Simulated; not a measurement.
# Mn on the Al site in Al₂O₃: how the atoms around it move

Mn on the Al site in Al₂O₃, a crystal with space group R3̄c: charge state −1, in a supercell of 80 atoms whose total spin moment was set to 1 μB. The atoms were relaxed with PBEsol.

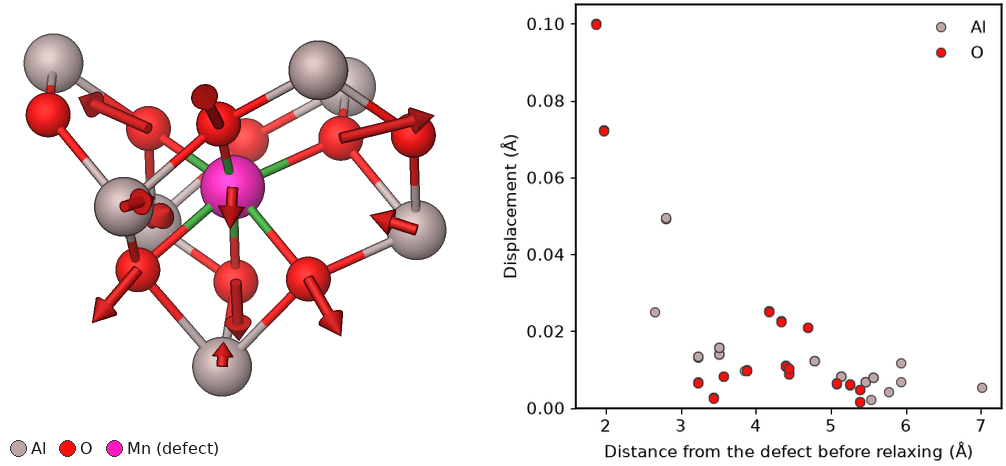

Left: the surroundings of the defect before relaxing, with arrows 15 times as long as the displacements. Right: how far each other atom moves.

The nearest neighbours of the Mn atom are six O. Their distance from it grows from 1.92 to 2.00 Å on average. The largest displacement of another atom is 0.10 Å; beyond 4.8 Å, half the shortest distance between a defect and its periodic image, no atom moves by more than 0.02 Å.

Run time: 2.3 min on 4 threads of Arm Neoverse V1, shared host (relaxation of atoms, PBEsol, spin-polarised, MnAl31O48, 80 atoms, charge -1, k-mesh 1×1×1, cutoff 420 eV).
